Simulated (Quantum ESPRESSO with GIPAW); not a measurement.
# Strain and magnetic shielding in SiO₂

Stishovite (SiO₂), space group P4₂/mnm, No. 136. Shieldings were computed by the GIPAW method with PBEsol in Quantum ESPRESSO, with the atoms relaxed in each cell. The cell was strained in the basal plane alone, with the height of the cell held, from −1.5 to 1.5 %. Lines are parabolas through the points.

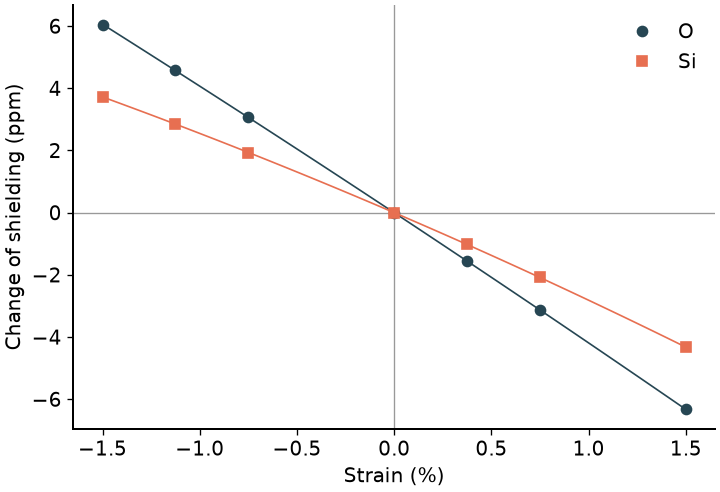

O moves more, by −4.1 ppm for 1 % of strain near zero. The shift changes the opposite way, as it counts down from a reference: δ = σ(reference) − σ. Zero strain is the given cell, which needn't be this functional's own rest cell.

Measured cost of this study's runs, whether or not they are used above (PBEsol, SiO2, 6 atoms, k-mesh 5×5×7, cutoff 55 Ry), all on 4 MPI ranks of Arm Neoverse V1, shared host:

| program | run | runs | wall time |
| --- | --- | --- | --- |
| Quantum ESPRESSO's pw.x | SCF | 7 | 29 to 49 s each |
| Quantum ESPRESSO's gipaw.x | NMR shieldings | 7 | 2 to 2.1 min each |

Each time is that of one step. Some steps read the files of earlier runs, which need not all be listed here.

[This study's Quantum ESPRESSO runs used a patched development version (8.0dev).]
